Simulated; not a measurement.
## Run report: Sn2CO3, geometry relaxation (part 1 of 2)

- system: Sn2CO3 (slab, 6 atoms in the cell)
- method: DFT PBE+D3(BJ), scalar-relativistic, plane waves, PAW, PAW set soft_1, no spin polarisation

The structure derives from an entry of the Crystallography Open Database. The input holds or restrains some coordinates. Forces given for the steps count only the free coordinates. Figures and captions count atoms from 1; the log counts them from 0 in places.

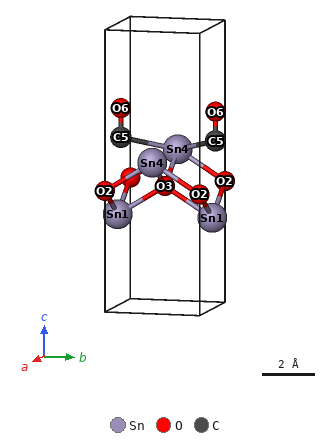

**Figure 1.** The structure as given in the input (ball-and-stick view of the cell of the calculation, with the vacuum cut short, seen slightly off an axis; atoms are numbered from 1 in the order of the input). An atom can appear more than once, as a periodic image.

**Input**
```yaml
crystal:
  lattice:
    - [3.8201708766, 0.0, 0.0]
    - [0.0, 3.8201708766, 0.0]
    - [0.0, 0.0, 19.0130360333]
  atoms:
    - { symbol: Sn, position: [0.5, 0.0, 0.2103819712] }
    - { symbol: O, position: [0.0, 0.0, 0.2725244936] }
    - { symbol: O, position: [0.5, 0.5, 0.2725244936] }
    - { symbol: Sn, position: [0.0, 0.5, 0.3346670159] }
    - { symbol: C, position: [0.375, 1.0, 0.3662243116] }
    - { symbol: O, position: [0.375, 1.0, 0.4267091284] }
basis:
  ecutwfc: 420
kpoints:
  mp_grid: { grid: [7, 7, 1] }
hamiltonian:
  xc: pbe
  pseudopotentials: { kind: paw, paw: { folder: soft_1 } }
  dispersion: d3bj
scf:
  occupations: { method: gaussian, width: 0.05 }
output:
  forces: true
  eigenvalues: true
  write_density: true
  write_potential: true
  elf: true
  volumetric_format: npy
relax:
  adjacent_minimum: "off"
  f_tol: 0.025
  max_steps: 16
  constraints: [{ sites: [0, 1, 2, 3] }, { sites: [4, 5], fix: xy }]
efield:
  axis: 3
  dipole_correction: true
  ramp_width: 0.04
```

Run on 1 thread of Arm Neoverse N1, 98 GiB of memory available, shared host.

Launch command:
```bash
dft run input.yaml --threads 1 --pin off --max-ram 3072MiB --backend cpu --events-out ev --progress --plain --runs-dir out
```

**Output**
```
Engine: dft, aarch64-unknown-linux-gnu
Pseudopotentials: kind: paw
Pseudopotential: Sn, paw, valence charge 14, recommended cutoff 420 eV (normal), [file]
Pseudopotential: O, paw, valence charge 6, recommended cutoff 420 eV (normal), [file]
Pseudopotential: C, paw, valence charge 4, recommended cutoff 420 eV (normal), [file]
Functional definition: PBE
  parameter kappa = 0.804
  parameter beta = 0.06672455060314922
  exchange = pbe_x(kappa = kappa, mu = beta*pi^2/3)
  correlation = pbe_c(beta = beta)
Crystal: 6 atoms, lattice volume = 277.471 Å³
Basis set: ecut = 420 eV, 5415 PW (Γ), exchange–correlation on 54×54×256 points (8 copies of the dense FFT grid, shifted against one another)
Bands: 31, of which v1, the nominal top of the filled ones, is band 25 counted from 1 (24 counted from 0)
Symmetry: 2 space group operations
Space group: Pm (ITA 6), of the structure as read, at distance tolerance 6.5e-5 Å
k-points: 16 of 49 (time reversal used)
Non-local potential: Sn, projectors of the file, l = 0: 2, l = 1: 2, l = 2: 2, l = 3: 1
Non-local potential: O, projectors of the file, l = 0: 2, l = 1: 2, l = 2: 1
Non-local potential: C, projectors of the file, l = 0: 2, l = 1: 2, l = 2: 1
PAW form: soft (Blöchl's): semilocal exchange-correlation on the pseudo side does not see the compensation charge
PAW one-centre angular grid: Sn, 590 points (default); XC on 64 Gauss nodes
PAW one-centre angular grid: O, 110 points (default); XC on 64 Gauss nodes
PAW one-centre angular grid: C, 110 points (default); XC on 64 Gauss nodes
Initial density: superposition of atomic densities (neutral atoms: chi_scale 0, normalization atom)
Initial wavefunctions: pseudopotential atomic-orbital guess
Functional: x = pbe(κ = 0.804, μ = 0.2195149727645171), c = pbe(β = 0.06672455060314922)
SCF iter   1: F=—  HF=-14003.852775 eV  |F-HF|=—  |Δ(HF+E_count)|=         —  Δρ=7.86e-2  dr2=1.88e1  ethr=3.10e-3  p=0.000 e·Å  D=2.27e-6 V/Å  ΔV_dip=-0.00 eV  dr2_dipole=4.28e-3  V_vac-E_F(+/−)=6.67/6.67 eV  ⟨swp⟩=7.6  Hψ=2508  notcnv=0
efield: sawtooth ramp at fractional position 0.7985 (placed from the atoms, in the widest stretch of the axis that holds none; the zero of the levels goes with the place), width 0.0400; the density the first Hamiltonian is built on has a dipole p = 0.000 e·Å; the dipole correction subtracts the counter field D = 2.27e-6 V/Å, which shifts the + side's vacuum level by -0.00 eV against the − side's; the planar-averaged density in the ramp window peaks in size at 2.2e-6 e/Å³
preconditioner: auto → Resta (q_TF=auto, 2.050 Å⁻¹)  ε∞=1.8  [insulator: Δε(μ)=1.666 eV  Ē_g=17.314 eV  σ=0.050 eV  W_gap=1.00  n_scr=40 (ndim 8)  ℏωp=15.8 eV  f_vac=0.629  D(μ)=0.00/eV (n_scr^D=0)  ε∞_Penn≈1.8  vacuum switching on, ρ_ref=2.2e-2 e/Å³]
SCF iter   2: F=—  HF=-14000.606782 eV  |F-HF|=—  |Δ(HF+E_count)|=    3.25e0  Δρ=5.93e-2  dr2=8.10e0  ethr=3.10e-3  p=-0.056 e·Å  D=-3.65e-2 V/Å  ΔV_dip=0.69 eV  dr2_dipole=6.32e-3  V_vac-E_F(+/−)=4.40/3.71 eV  ⟨swp⟩=4.0  Hψ=1330  notcnv=0  defer=30
SCF iter   3: F=—  HF=-13999.259977 eV  |F-HF|=—  |Δ(HF+E_count)|=    1.35e0  Δρ=1.59e-2  dr2=7.61e-1  ethr=3.10e-3  p=-0.062 e·Å  D=-4.03e-2 V/Å  ΔV_dip=0.77 eV  dr2_dipole=3.95e-2  V_vac-E_F(+/−)=5.40/4.63 eV  ⟨swp⟩=3.1  Hψ=983  notcnv=0  defer=28
SCF iter   4: F=—  HF=-13999.182772 eV  |F-HF|=—  |Δ(HF+E_count)|=   7.72e-2  Δρ=1.11e-2  dr2=3.97e-1  ethr=1.52e-3  p=0.044 e·Å  D=2.86e-2 V/Å  ΔV_dip=-0.54 eV  dr2_dipole=5.77e-2  V_vac-E_F(+/−)=4.45/5.00 eV  ⟨swp⟩=2.7  Hψ=978  notcnv=0  defer=27
SCF iter   5: F=—  HF=-13999.122335 eV  |F-HF|=—  |Δ(HF+E_count)|=   6.04e-2  Δρ=3.63e-3  dr2=2.05e-2  ethr=7.94e-4  p=-0.010 e·Å  D=-6.56e-3 V/Å  ΔV_dip=0.12 eV  dr2_dipole=1.87e-5  V_vac-E_F(+/−)=4.66/4.53 eV  ⟨swp⟩=2.2  Hψ=1116  notcnv=0  defer=28
SCF iter   6: F=—  HF=-13999.120950 eV  |F-HF|=—  |Δ(HF+E_count)|=   1.38e-3  Δρ=7.71e-4  dr2=1.50e-3  ethr=4.11e-5  p=-0.010 e·Å  D=-6.46e-3 V/Å  ΔV_dip=0.12 eV  dr2_dipole=8.31e-6  V_vac-E_F(+/−)=4.72/4.59 eV  ⟨swp⟩=2.1  Hψ=764  notcnv=0  defer=28
SCF iter   7: F=—  HF=-13999.121117 eV  |F-HF|=—  |Δ(HF+E_count)|=   1.66e-4  Δρ=3.01e-4  dr2=4.40e-4  ethr=3.00e-6  p=-0.013 e·Å  D=-8.57e-3 V/Å  ΔV_dip=0.16 eV  dr2_dipole=4.28e-5  V_vac-E_F(+/−)=4.71/4.55 eV  ⟨swp⟩=2.2  Hψ=728  notcnv=0  defer=28
SCF iter   8: F=—  HF=-13999.121085 eV  |F-HF|=—  |Δ(HF+E_count)|=   3.15e-5  Δρ=1.25e-4  dr2=4.04e-5  ethr=8.80e-7  p=-0.011 e·Å  D=-7.08e-3 V/Å  ΔV_dip=0.13 eV  dr2_dipole=8.15e-8  V_vac-E_F(+/−)=4.71/4.57 eV  ⟨swp⟩=2.1  Hψ=725  notcnv=0  defer=28
SCF iter   9: F=-13999.121095 eV  HF=-13999.121095 eV  |F-HF|=2.03e-7  |Δ(HF+E_count)|=   9.65e-6  Δρ=2.67e-5  dr2=1.81e-6  ethr=3.12e-8  p=-0.011 e·Å  D=-7.05e-3 V/Å  ΔV_dip=0.13 eV  dr2_dipole=1.82e-8  V_vac-E_F(+/−)=4.71/4.58 eV  ⟨swp⟩=22.8  Hψ=6165  notcnv=0
SCF 1 converged in 9 iterations: F = -13999.121095 eV  dr2 = 1.81e-6
  greatest PAW one-centre occupation: 0.993 electrons in one spin orbital (limit 2), on the Sn atom at site 0 (counted from 0), in its partial waves of l = 2
relax step   1: F+E_penalty+E_count = -13999.12109460 eV  Δ(F+E_penalty+E_count) = +0.000e0 eV  max|allowed force component| = 1.749e0 eV/Å  Δτ_max = 0.0000 Å  (9 SCF iters, dr2 threshold 1.56e-5 eV, accepted)
Initial density: handed on by an earlier stage of this run
Initial wavefunctions: those handed on with the density
iter 1 solved again at ethr=5.91e-4 eV; its pass at ethr=3.10e-3 eV (dr2=2.96e-1 eV) is discarded
SCF iter   1: F=—  HF=-13999.737287 eV  |F-HF|=—  |Δ(HF+E_count)|=         —  Δρ=1.92e-2  dr2=3.06e-1  ethr=5.91e-4  p=-0.011 e·Å  D=-7.05e-3 V/Å  ΔV_dip=0.13 eV  dr2_dipole=1.52e-3  V_vac-E_F(+/−)=4.78/4.65 eV  ⟨swp⟩=1.9  Hψ=2242  notcnv=0  defer=20
efield: sawtooth ramp at fractional position 0.7985 (handed on by an earlier solve), width 0.0400; the density the first Hamiltonian is built on has a dipole p = -0.011 e·Å; the dipole correction subtracts the counter field D = -7.05e-3 V/Å, which shifts the + side's vacuum level by +0.13 eV against the − side's; the planar-averaged density in the ramp window peaks in size at 2.4e-6 e/Å³
preconditioner: auto → Resta (q_TF=auto, 2.050 Å⁻¹)  ε∞=1.9  [insulator: Δε(μ)=1.459 eV  Ē_g=16.823 eV  σ=0.050 eV  W_gap=1.00  n_scr=40 (ndim 8)  ℏωp=15.8 eV  f_vac=0.638  D(μ)=0.00/eV (n_scr^D=0)  ε∞_Penn≈1.9  vacuum switching on, ρ_ref=2.1e-2 e/Å³]
SCF iter   2: F=—  HF=-13999.721572 eV  |F-HF|=—  |Δ(HF+E_count)|=   1.57e-2  Δρ=1.09e-2  dr2=1.40e-1  ethr=5.91e-4  p=-0.033 e·Å  D=-2.13e-2 V/Å  ΔV_dip=0.41 eV  dr2_dipole=6.27e-3  V_vac-E_F(+/−)=5.00/4.59 eV  ⟨swp⟩=2.0  Hψ=933  notcnv=0  defer=20
SCF iter   3: F=—  HF=-13999.720528 eV  |F-HF|=—  |Δ(HF+E_count)|=   1.04e-3  Δρ=6.80e-3  dr2=1.02e-1  ethr=2.80e-4  p=0.006 e·Å  D=3.60e-3 V/Å  ΔV_dip=-0.07 eV  dr2_dipole=9.72e-3  V_vac-E_F(+/−)=4.70/4.76 eV  ⟨swp⟩=3.0  Hψ=1090  notcnv=0  defer=29
SCF iter   4: F=—  HF=-13999.706953 eV  |F-HF|=—  |Δ(HF+E_count)|=   1.36e-2  Δρ=1.23e-3  dr2=5.16e-3  ethr=2.04e-4  p=-0.023 e·Å  D=-1.48e-2 V/Å  ΔV_dip=0.28 eV  dr2_dipole=6.87e-4  V_vac-E_F(+/−)=4.89/4.61 eV  ⟨swp⟩=2.1  Hψ=965  notcnv=0  defer=29
SCF iter   5: F=—  HF=-13999.705840 eV  |F-HF|=—  |Δ(HF+E_count)|=   1.11e-3  Δρ=3.43e-4  dr2=1.68e-4  ethr=1.03e-5  p=-0.016 e·Å  D=-1.02e-2 V/Å  ΔV_dip=0.19 eV  dr2_dipole=2.49e-7  V_vac-E_F(+/−)=4.85/4.65 eV  ⟨swp⟩=2.1  Hψ=703  notcnv=0  defer=29
SCF iter   6: F=—  HF=-13999.705834 eV  |F-HF|=—  |Δ(HF+E_count)|=   5.45e-6  Δρ=1.41e-4  dr2=5.60e-5  ethr=2.00e-7  p=-0.014 e·Å  D=-9.43e-3 V/Å  ΔV_dip=0.18 eV  dr2_dipole=4.07e-6  V_vac-E_F(+/−)=4.84/4.66 eV  ⟨swp⟩=18.9  Hψ=5590  notcnv=0
SCF iter   7: F=-13999.705826 eV  HF=-13999.705826 eV  |F-HF|=4.13e-7  |Δ(HF+E_count)|=   8.31e-6  Δρ=3.91e-5  dr2=2.38e-6  ethr=1.12e-7  p=-0.015 e·Å  D=-9.85e-3 V/Å  ΔV_dip=0.19 eV  dr2_dipole=9.26e-9  V_vac-E_F(+/−)=4.84/4.65 eV  ⟨swp⟩=16.8  Hψ=5540  notcnv=0
SCF 2 converged in 7 iterations: F = -13999.705826 eV  dr2 = 2.38e-6
[... from here on the iterations of each SCF are left out, up to the last one ...]
relax step   2: F+E_penalty+E_count = -13999.70582562 eV  Δ(F+E_penalty+E_count) = -5.847e-1 eV  max|allowed force component| = 1.611e0 eV/Å  Δτ_max = 0.1949 Å  (7 SCF iters, dr2 threshold 1.00e-4 eV, accepted)
efield: sawtooth ramp at fractional position 0.7985 (handed on by an earlier solve), width 0.0400; the density the first Hamiltonian is built on has a dipole p = -0.015 e·Å; the dipole correction subtracts the counter field D = -9.84e-3 V/Å, which shifts the + side's vacuum level by +0.19 eV against the − side's; the planar-averaged density in the ramp window peaks in size at 2.4e-6 e/Å³
preconditioner: auto → Resta (q_TF=auto, 2.050 Å⁻¹)  ε∞=1.9  [insulator: Δε(μ)=1.277 eV  Ē_g=16.826 eV  σ=0.050 eV  W_gap=1.00  n_scr=40 (ndim 8)  ℏωp=15.8 eV  f_vac=0.631  D(μ)=0.00/eV (n_scr^D=0)  ε∞_Penn≈1.9  vacuum switching on, ρ_ref=2.1e-2 e/Å³]
SCF 3 converged in 7 iterations: F = -14000.158189 eV  dr2 = 2.10e-6
relax step   3: F+E_penalty+E_count = -14000.15818942 eV  Δ(F+E_penalty+E_count) = -4.524e-1 eV  max|allowed force component| = 1.148e0 eV/Å  Δτ_max = 0.1950 Å  (7 SCF iters, dr2 threshold 1.00e-4 eV, accepted)
efield: sawtooth ramp at fractional position 0.7985 (handed on by an earlier solve), width 0.0400; the density the first Hamiltonian is built on has a dipole p = -0.022 e·Å; the dipole correction subtracts the counter field D = -1.40e-2 V/Å, which shifts the + side's vacuum level by +0.27 eV against the − side's; the planar-averaged density in the ramp window peaks in size at 2.8e-6 e/Å³
preconditioner: auto → Resta (q_TF=auto, 2.050 Å⁻¹)  ε∞=1.9  [insulator: Δε(μ)=1.116 eV  Ē_g=16.817 eV  σ=0.050 eV  W_gap=1.00  n_scr=40 (ndim 8)  ℏωp=15.8 eV  f_vac=0.624  D(μ)=0.00/eV (n_scr^D=0)  ε∞_Penn≈1.9  vacuum switching on, ρ_ref=2.1e-2 e/Å³]
SCF 4 converged in 7 iterations: F = -14000.478013 eV  dr2 = 3.07e-6
relax step   4: F+E_penalty+E_count = -14000.47801260 eV  Δ(F+E_penalty+E_count) = -3.198e-1 eV  max|allowed force component| = 1.209e0 eV/Å  Δτ_max = 0.2000 Å  (7 SCF iters, dr2 threshold 1.00e-4 eV, accepted)
efield: sawtooth ramp at fractional position 0.7985 (handed on by an earlier solve), width 0.0400; the density the first Hamiltonian is built on has a dipole p = -0.032 e·Å; the dipole correction subtracts the counter field D = -2.07e-2 V/Å, which shifts the + side's vacuum level by +0.39 eV against the − side's; the planar-averaged density in the ramp window peaks in size at 2.5e-6 e/Å³
preconditioner: auto → Resta (q_TF=auto, 2.050 Å⁻¹)  ε∞=1.9  [insulator: Δε(μ)=1.127 eV  Ē_g=16.873 eV  σ=0.050 eV  W_gap=1.00  n_scr=40 (ndim 8)  ℏωp=15.8 eV  f_vac=0.617  D(μ)=0.00/eV (n_scr^D=0)  ε∞_Penn≈1.9  vacuum switching on, ρ_ref=2.1e-2 e/Å³]
SCF 5 converged in 7 iterations: F = -14000.665471 eV  dr2 = 2.22e-6
relax step   5: F+E_penalty+E_count = -14000.66547084 eV  Δ(F+E_penalty+E_count) = -1.875e-1 eV  max|allowed force component| = 1.415e0 eV/Å  Δτ_max = 0.1961 Å  (7 SCF iters, dr2 threshold 1.00e-4 eV, accepted)
efield: sawtooth ramp at fractional position 0.7985 (handed on by an earlier solve), width 0.0400; the density the first Hamiltonian is built on has a dipole p = -0.028 e·Å; the dipole correction subtracts the counter field D = -1.81e-2 V/Å, which shifts the + side's vacuum level by +0.34 eV against the − side's; the planar-averaged density in the ramp window peaks in size at 2.5e-6 e/Å³
preconditioner: auto → Resta (q_TF=auto, 2.050 Å⁻¹)  ε∞=1.9  [insulator: Δε(μ)=1.164 eV  Ē_g=16.839 eV  σ=0.050 eV  W_gap=1.00  n_scr=40 (ndim 8)  ℏωp=15.8 eV  f_vac=0.609  D(μ)=0.00/eV (n_scr^D=0)  ε∞_Penn≈1.9  vacuum switching on, ρ_ref=2.1e-2 e/Å³]
SCF 6 converged in 7 iterations: F = -14000.788848 eV  dr2 = 4.53e-6
relax step   6: F+E_penalty+E_count = -14000.78884759 eV  Δ(F+E_penalty+E_count) = -1.234e-1 eV  max|allowed force component| = 4.252e-1 eV/Å  Δτ_max = 0.2000 Å  (7 SCF iters, dr2 threshold 1.00e-4 eV, accepted)
efield: sawtooth ramp at fractional position 0.7985 (handed on by an earlier solve), width 0.0400; the density the first Hamiltonian is built on has a dipole p = -0.034 e·Å; the dipole correction subtracts the counter field D = -2.24e-2 V/Å, which shifts the + side's vacuum level by +0.43 eV against the − side's; the planar-averaged density in the ramp window peaks in size at 2.7e-6 e/Å³
preconditioner: auto → Resta (q_TF=auto, 2.050 Å⁻¹)  ε∞=1.9  [insulator: Δε(μ)=1.323 eV  Ē_g=16.827 eV  σ=0.050 eV  W_gap=1.00  n_scr=40 (ndim 8)  ℏωp=15.8 eV  f_vac=0.601  D(μ)=0.00/eV (n_scr^D=0)  ε∞_Penn≈1.9  vacuum switching on, ρ_ref=2.1e-2 e/Å³]
SCF 7 converged in 7 iterations: F = -14000.852254 eV  dr2 = 4.42e-6
relax step   7: F+E_penalty+E_count = -14000.85225370 eV  Δ(F+E_penalty+E_count) = -6.341e-2 eV  max|allowed force component| = 2.617e-1 eV/Å  Δτ_max = 0.2000 Å  (7 SCF iters, dr2 threshold 1.63e-5 eV, accepted)
efield: sawtooth ramp at fractional position 0.7985 (handed on by an earlier solve), width 0.0400; the density the first Hamiltonian is built on has a dipole p = -0.033 e·Å; the dipole correction subtracts the counter field D = -2.15e-2 V/Å, which shifts the + side's vacuum level by +0.41 eV against the − side's; the planar-averaged density in the ramp window peaks in size at 2.6e-6 e/Å³
preconditioner: auto → Resta (q_TF=auto, 2.050 Å⁻¹)  ε∞=1.9  [insulator: Δε(μ)=1.474 eV  Ē_g=16.791 eV  σ=0.050 eV  W_gap=1.00  n_scr=40 (ndim 8)  ℏωp=15.8 eV  f_vac=0.594  D(μ)=0.00/eV (n_scr^D=0)  ε∞_Penn≈1.9  vacuum switching on, ρ_ref=2.0e-2 e/Å³]
SCF 8 converged in 7 iterations: F = -14000.868705 eV  dr2 = 2.73e-6
  greatest PAW one-centre occupation: 0.993 electrons in one spin orbital (limit 2), on the Sn atom at site 3 (counted from 0), in its partial waves of l = 2
relax step   8: F+E_penalty+E_count = -14000.86870526 eV  Δ(F+E_penalty+E_count) = -1.645e-2 eV  max|allowed force component| = 4.415e-2 eV/Å  Δτ_max = 0.1672 Å  (7 SCF iters, dr2 threshold 6.19e-6 eV, accepted)
SCF iter   1: F=—  HF=-14000.870961 eV  |F-HF|=—  |Δ(HF+E_count)|=         —  Δρ=3.72e-3  dr2=1.01e-2  ethr=2.02e-4  p=-0.030 e·Å  D=-1.97e-2 V/Å  ΔV_dip=0.37 eV  dr2_dipole=1.34e-5  V_vac-E_F(+/−)=4.60/4.23 eV  ⟨swp⟩=3.2  Hψ=1393  notcnv=0  defer=30
efield: sawtooth ramp at fractional position 0.7985 (handed on by an earlier solve), width 0.0400; the density the first Hamiltonian is built on has a dipole p = -0.030 e·Å; the dipole correction subtracts the counter field D = -1.97e-2 V/Å, which shifts the + side's vacuum level by +0.37 eV against the − side's; the planar-averaged density in the ramp window peaks in size at 1.9e-6 e/Å³
preconditioner: auto → Resta (q_TF=auto, 2.050 Å⁻¹)  ε∞=1.9  [insulator: Δε(μ)=1.481 eV  Ē_g=16.761 eV  σ=0.050 eV  W_gap=1.00  n_scr=40 (ndim 8)  ℏωp=15.8 eV  f_vac=0.593  D(μ)=0.00/eV (n_scr^D=0)  ε∞_Penn≈1.9  vacuum switching on, ρ_ref=2.0e-2 e/Å³]
SCF iter   2: F=—  HF=-14000.869809 eV  |F-HF|=—  |Δ(HF+E_count)|=   1.15e-3  Δρ=1.95e-3  dr2=3.25e-3  ethr=2.02e-5  p=-0.032 e·Å  D=-2.11e-2 V/Å  ΔV_dip=0.40 eV  dr2_dipole=8.63e-5  V_vac-E_F(+/−)=4.63/4.23 eV  ⟨swp⟩=2.1  Hψ=917  notcnv=0  defer=30
SCF iter   3: F=—  HF=-14000.869824 eV  |F-HF|=—  |Δ(HF+E_count)|=   1.54e-5  Δρ=1.10e-3  dr2=2.31e-3  ethr=6.50e-6  p=-0.026 e·Å  D=-1.72e-2 V/Å  ΔV_dip=0.33 eV  dr2_dipole=1.55e-4  V_vac-E_F(+/−)=4.57/4.24 eV  ⟨swp⟩=2.0  Hψ=871  notcnv=0  defer=30
SCF iter   4: F=—  HF=-14000.869471 eV  |F-HF|=—  |Δ(HF+E_count)|=   3.53e-4  Δρ=1.19e-4  dr2=5.73e-5  ethr=4.62e-6  p=-0.030 e·Å  D=-1.98e-2 V/Å  ΔV_dip=0.38 eV  dr2_dipole=1.28e-5  V_vac-E_F(+/−)=4.60/4.23 eV  ⟨swp⟩=2.1  Hψ=815  notcnv=0  defer=30
SCF iter   5: F=—  HF=-14000.869264 eV  |F-HF|=—  |Δ(HF+E_count)|=   2.08e-4  Δρ=5.60e-5  dr2=5.99e-6  ethr=1.15e-7  p=-0.029 e·Å  D=-1.91e-2 V/Å  ΔV_dip=0.36 eV  dr2_dipole=1.32e-7  V_vac-E_F(+/−)=4.60/4.23 eV  ⟨swp⟩=2.0  Hψ=626  notcnv=0  defer=30
SCF iter   6: F=—  HF=-14000.869263 eV  |F-HF|=—  |Δ(HF+E_count)|=   4.95e-7  Δρ=1.79e-5  dr2=7.64e-7  ethr=1.20e-8  p=-0.029 e·Å  D=-1.91e-2 V/Å  ΔV_dip=0.36 eV  dr2_dipole=9.44e-8  V_vac-E_F(+/−)=4.60/4.23 eV  ⟨swp⟩=2.0  Hψ=841  notcnv=0  defer=30
SCF iter   7: F=—  HF=-14000.869263 eV  |F-HF|=—  |Δ(HF+E_count)|=   1.10e-8  Δρ=6.74e-6  dr2=1.36e-7  ethr=1.53e-9  p=-0.029 e·Å  D=-1.91e-2 V/Å  ΔV_dip=0.36 eV  dr2_dipole=1.40e-9  V_vac-E_F(+/−)=4.60/4.23 eV  ⟨swp⟩=2.2  Hψ=644  notcnv=0  defer=30
SCF iter   8: F=-14000.869263 eV  HF=-14000.869263 eV  |F-HF|=4.54e-9  |Δ(HF+E_count)|=   3.63e-9  Δρ=1.57e-6  dr2=3.79e-9  ethr=2.00e-10  p=-0.029 e·Å  D=-1.91e-2 V/Å  ΔV_dip=0.36 eV  dr2_dipole=7.26e-13  V_vac-E_F(+/−)=4.60/4.23 eV  ⟨swp⟩=17.1  Hψ=3920  notcnv=0
SCF 9 converged in 8 iterations: F = -14000.869263 eV  dr2 = 3.79e-9
relax step   9: F+E_penalty+E_count = -14000.86926340 eV  Δ(F+E_penalty+E_count) = -5.581e-4 eV  max|allowed force component| = 5.672e-3 eV/Å  Δτ_max = 0.0337 Å  (8 SCF iters, accepted)
```

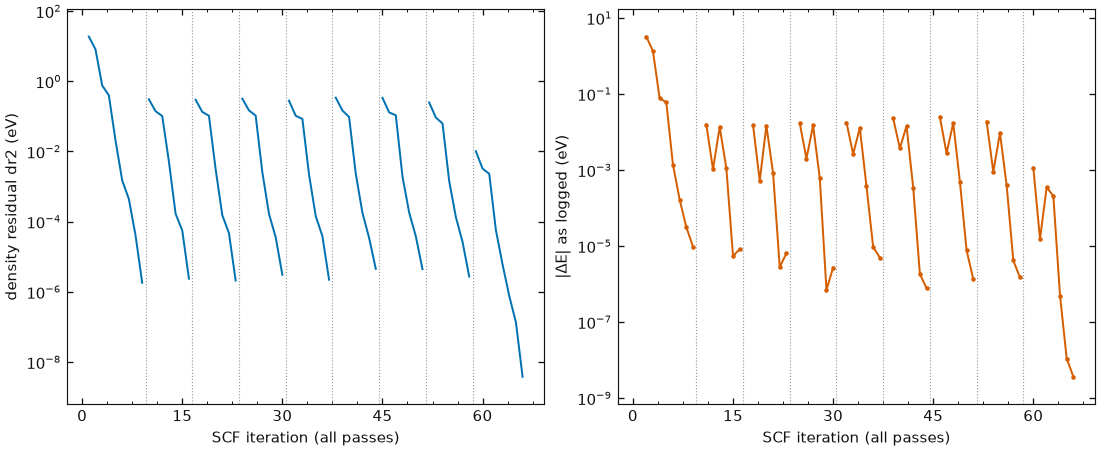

**Figure 2.** Convergence of the self-consistent field: density residual dr2 and size of the energy change against the SCF iteration. The dotted lines part the SCF passes of the relaxation: geometry steps, rejected trials and re-solves on a re-selected basis. The 9 passes take 7 to 9 iterations each, 66 in all.

Time and hardware: the PBE+D3(BJ) relaxation behind this (6 atoms in its input) needed 5 min of wall time on one thread of Arm Neoverse N1. The machine was shared, and the program was a development build.
